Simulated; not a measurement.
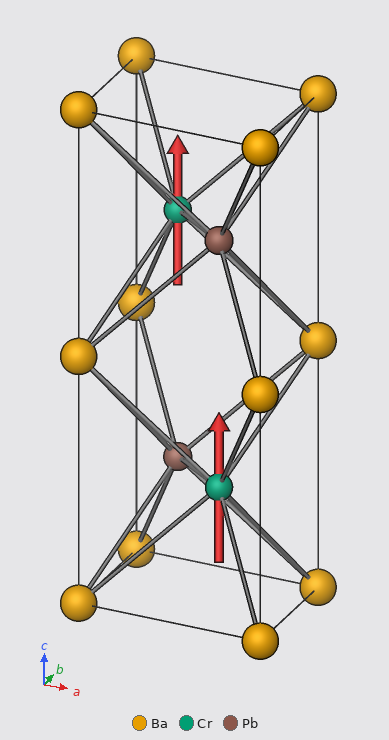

The structure above is drawn in ball-and-stick style and viewed slightly off an axis. The parallelepiped is the simulation cell. Arrows are the site magnetic moments above 0.25 μB; longer means larger, and red and blue are up and down (without spin-orbit coupling the axis itself is arbitrary).

This is the state reached for BaCrPb. Method used: unnamed code, DFT PBE, scalar-relativistic, plane waves, PAW. It ran with E_cut = 420 eV, Brillouin-zone sampling on a 9×9×4 mesh, Gaussian smearing of 0.1 eV, collinear spins.

> How are the moments ordered?

Ferromagnetic (within this cell). Site moments: 2 Cr +3.7 μB. The net spin moment of the whole cell is 8.0 μB, including what lies between the atoms and on sites without an arrow.

Provenance: a structure as deposited in the Crystallography Open Database, with elements exchanged, so it need not be a known form of the compound. The cell was then strained or its atoms displaced on purpose. It went into a calculation with the program.

Cost: the PBE single point behind this (6 atoms in its input) took 74 s of wall time on one thread (processor not recorded). The program was a development build.
